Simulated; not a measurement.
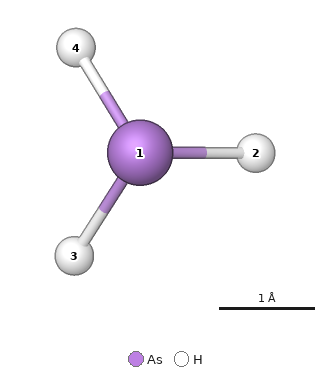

Figure 1. The starting structure (ball-and-stick view, seen on its broad side; atoms are numbered from 1 in the order of the input).

## Geometry relaxation of AsH₃

- system: AsH₃
- method: RKS PBE0-D4/def2-TZVP

Figures and captions count atoms from 1; the log counts them from 0 in places.

Input file:
```yaml
crystal:
  periodic: [false, false, false]
  atoms:
    - {symbol: As, position_ang: [-0.421396, 0.030332, -1.793198]}
    - {symbol: H, position_ang: [-0.791092, 0.057041, -3.270627]}
    - {symbol: H, position_ang: [0.809512, 0.893167, -2.019774]}
    - {symbol: H, position_ang: [0.375693, -1.254623, -1.950224]}
basis:
  gaussian: {orbitals: def2-TZVP}
hamiltonian: {xc: pbe0, dispersion: d4}
relax: {f_tol: 0.005, max_steps: 200}
```

Hardware: 4 threads of Intel Xeon, 31 GiB of memory available, shared host.

Launched with:
```bash
dft run in.yaml --threads 4 --pin off --events-out ev --progress --plain --max-ram 9574MiB
```

Log:
```
Functional definition: PBE0
  name "PBE0"
  cite "Adamo & Barone, J. Chem. Phys. 110, 6158 (1999) doi:10.1063/1.478522"
  cite "Perdew, Burke & Ernzerhof, Phys. Rev. Lett. 77, 3865 (1996) doi:10.1103/PhysRevLett.77.3865"
  parent pbe
  parameter a = 0.25
  parameter kappa = 0.804
  parameter beta = 0.06672455060314922
  exchange = (1 - a)*pbe_x(kappa = kappa, mu = beta*pi^2/3) + a*exact_x
  correlation = pbe_c(beta = beta)
555 factors; their error is unknown
mean field evaluation 1: about -60881.9020 eV, gradient 1.1e1 eV
mean field evaluation 2: about -60882.0547 eV, gradient 5.9e0 eV
mean field evaluation 4: about -60882.0952 eV, gradient 3.2e-1 eV
mean field evaluation 8: about -60882.3437 eV, gradient 1.5e-2 eV
mean field -60882.34367670 eV, -2237.3848625842 hartree, gradient 7.8e-5 eV, S^2 0.000000; 0 other end points of the search recorded, 0 dependent functions left out
the calculation of the forces begins
reference -60882.34369820 eV, -2237.3848633742 hartree; 18, 18 occupied and 48, 48 virtual orbitals, 555 factors
relax step   1: F+E_penalty+E_count = -60882.37075067 eV  Δ(F+E_penalty+E_count) = +0.000e0 eV  max|allowed force component| = 6.846e-2 eV/Å  Δτ_max = 0.0000 Å  (21 SCF iters, accepted)
these checks for a lower state are left out or cut short: starts, cluster_reference, orbital_swaps, neighbouring_geometries, increment
555 factors; their error is unknown
mean field evaluation 16: about -60882.3438 eV, gradient 3.9e-1 eV
mean field -60882.34386919 eV, -2237.3848696579 hartree, gradient 7.8e-6 eV, S^2 0.000000; 0 other end points of the search recorded, 0 dependent functions left out
the calculation of the forces begins
reference -60882.34389070 eV, -2237.3848704485 hartree; 18, 18 occupied and 48, 48 virtual orbitals, 555 factors
relax step   2: F+E_penalty+E_count = -60882.37095504 eV  Δ(F+E_penalty+E_count) = -2.044e-4 eV  max|allowed force component| = 2.156e-2 eV/Å  Δτ_max = 0.0090 Å  (27 SCF iters, accepted)
these checks for a lower state are left out or cut short: starts, cluster_reference, orbital_swaps, neighbouring_geometries, increment
555 factors; their error is unknown
mean field -60882.34385566 eV, -2237.3848691607 hartree, gradient 7.9e-6 eV, S^2 0.000000; 0 other end points of the search recorded, 0 dependent functions left out
the calculation of the forces begins
reference -60882.34387719 eV, -2237.3848699518 hartree; 18, 18 occupied and 48, 48 virtual orbitals, 555 factors
relax step   3: F+E_penalty+E_count = -60882.37094082 eV  Δ(F+E_penalty+E_count) = +1.421e-5 eV  max|allowed force component| = 4.968e-2 eV/Å  Δτ_max = 0.0013 Å  (28 SCF iters, rejected (line search))
these checks for a lower state are left out or cut short: starts, cluster_reference, orbital_swaps, neighbouring_geometries, increment
555 factors; their error is unknown
mean field evaluation 32: about -60882.3439 eV, gradient 1.4e-3 eV
mean field -60882.34390725 eV, -2237.3848710565 hartree, gradient 7.8e-6 eV, S^2 0.000000; 0 other end points of the search recorded, 0 dependent functions left out
the calculation of the forces begins
reference -60882.34392876 eV, -2237.3848718471 hartree; 18, 18 occupied and 48, 48 virtual orbitals, 555 factors
relax step   4: F+E_penalty+E_count = -60882.37099212 eV  Δ(F+E_penalty+E_count) = -3.709e-5 eV  max|allowed force component| = 1.387e-2 eV/Å  Δτ_max = 0.0006 Å  (28 SCF iters, accepted)
these checks for a lower state are left out or cut short: starts, cluster_reference, orbital_swaps, neighbouring_geometries, increment
555 factors; their error is unknown
mean field -60882.34397109 eV, -2237.3848734025 hartree, gradient 7.8e-6 eV, S^2 0.000000; 0 other end points of the search recorded, 0 dependent functions left out
the calculation of the forces begins
reference -60882.34399260 eV, -2237.3848741930 hartree; 18, 18 occupied and 48, 48 virtual orbitals, 555 factors
relax step   5: F+E_penalty+E_count = -60882.37105246 eV  Δ(F+E_penalty+E_count) = -6.034e-5 eV  max|allowed force component| = 8.633e-4 eV/Å  Δτ_max = 0.0028 Å  (29 SCF iters, accepted)
```

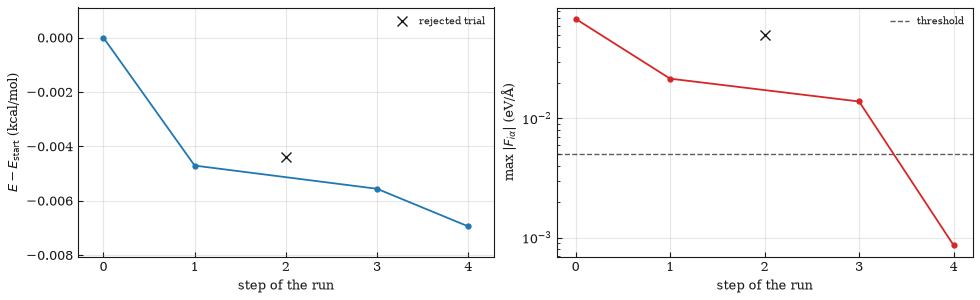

Figure 2. Progress of the relaxation, step by step (the first geometry is step 0 here and step 1 in the log). H2 moves most after the best rigid fit: 0.006 Å. By element the largest moves are H 0.006 Å, As 0.005 Å. The energy falls by 0.01 kcal/mol in 4 geometry steps. The largest force component goes from 0.068 to 0.00086 eV/Å. The line search rejected the trial step at point 2 (counted from 0) and went back. (Atoms are counted from 1 in the order of the input.)

```
555 factors; their error is unknown
mean field -60882.34397109 eV, -2237.3848734025 hartree, gradient 7.8e-6 eV, S^2 0.000000; 1 other end points of the search recorded, 0 dependent functions left out
the calculation of the forces begins
reference -60882.34399260 eV, -2237.3848741930 hartree; 18, 18 occupied and 48, 48 virtual orbitals, 555 factors
Total energy: -60882.37107397 eV, -2237.3858694151 hartree
Atom 0 at    -0.424849     0.031094    -1.790017 Å, force     0.000863    -0.000186     0.000335 eV/Å
Atom 1 at    -0.786216     0.056184    -3.267915 Å, force    -0.000196     0.000028    -0.000555 eV/Å
Atom 2 at     0.808454     0.891531    -2.022693 Å, force    -0.000295     0.000238     0.000099 eV/Å
Atom 3 at     0.375328    -1.252891    -1.953198 Å, force    -0.000372    -0.000080     0.000121 eV/Å
Dipole moment:     0.046742    -0.011139    -0.052414 e Å
```

Trajectory as extended XYZ (Å, eV, eV/Å), 5 frames, from step=1 to step=5:
```
4
Properties=species:S:1:pos:R:3:forces:R:3 step=1 energy=-60882.37075
As   -0.4214    0.0303   -1.7932   -0.0685   0.0134   0.0167
H    -0.7911    0.0570   -3.2706    0.0320  -0.0054   0.0270
H     0.8095    0.8932   -2.0198    0.0201   0.0036  -0.0223
H     0.3757   -1.2546   -1.9502    0.0164  -0.0117  -0.0214
4
Properties=species:S:1:pos:R:3:forces:R:3 step=2 energy=-60882.37095
As   -0.4260    0.0314   -1.7877    0.0050  -0.0017  -0.0216
H    -0.7831    0.0556   -3.2666   -0.0166   0.0032  -0.0002
H     0.8072    0.8902   -2.0245    0.0081   0.0100   0.0106
H     0.3747   -1.2513   -1.9550    0.0035  -0.0115   0.0111
4
Properties=species:S:1:pos:R:3:forces:R:3 step=3 energy=-60882.37094 accepted=F
As   -0.4264    0.0315   -1.7874    0.0328  -0.0082  -0.0497
H    -0.7840    0.0558   -3.2676   -0.0090   0.0024   0.0236
H     0.8080    0.8911   -2.0242   -0.0135  -0.0057   0.0134
H     0.3751   -1.2525   -1.9547   -0.0102   0.0114   0.0127
4
Properties=species:S:1:pos:R:3:forces:R:3 step=4 energy=-60882.37099
As   -0.4257    0.0313   -1.7883    0.0051  -0.0014  -0.0137
H    -0.7837    0.0557   -3.2668   -0.0139   0.0025  -0.0035
H     0.8074    0.8905   -2.0241    0.0061   0.0077   0.0084
H     0.3748   -1.2517   -1.9546    0.0027  -0.0088   0.0088
4
Properties=species:S:1:pos:R:3:forces:R:3 step=5 energy=-60882.37105
As   -0.4248    0.0311   -1.7900    0.0009  -0.0002   0.0003
H    -0.7862    0.0562   -3.2679   -0.0002   0.0000  -0.0006
H     0.8085    0.8915   -2.0227   -0.0003   0.0002   0.0001
H     0.3753   -1.2529   -1.9532   -0.0004  -0.0001   0.0001
```

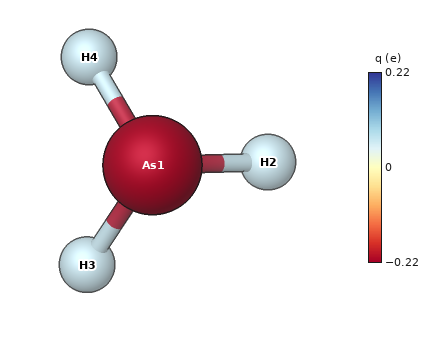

Figure 3. Mulliken charges, as the colour of each atom (ball-and-stick view, seen at a tilt; atoms are numbered from 1 in the order of the input; Mulliken charges depend strongly on the basis). By element: As −0.21 and H +0.07 e.

Key numbers:

- outcome: converged
- total energy: −60882.3711 eV
- mean-field energy: −60882.3440 eV
- dispersion energy: −0.0271 eV
- SCF solution under orbital rotations: stable
- largest force (length of the vector) at the end: 0.001 eV/Å
- dipole moment: 0.34 D
- wall time: 1.2 s (CPU time 3.9 s)
- peak memory: 0.48 GiB
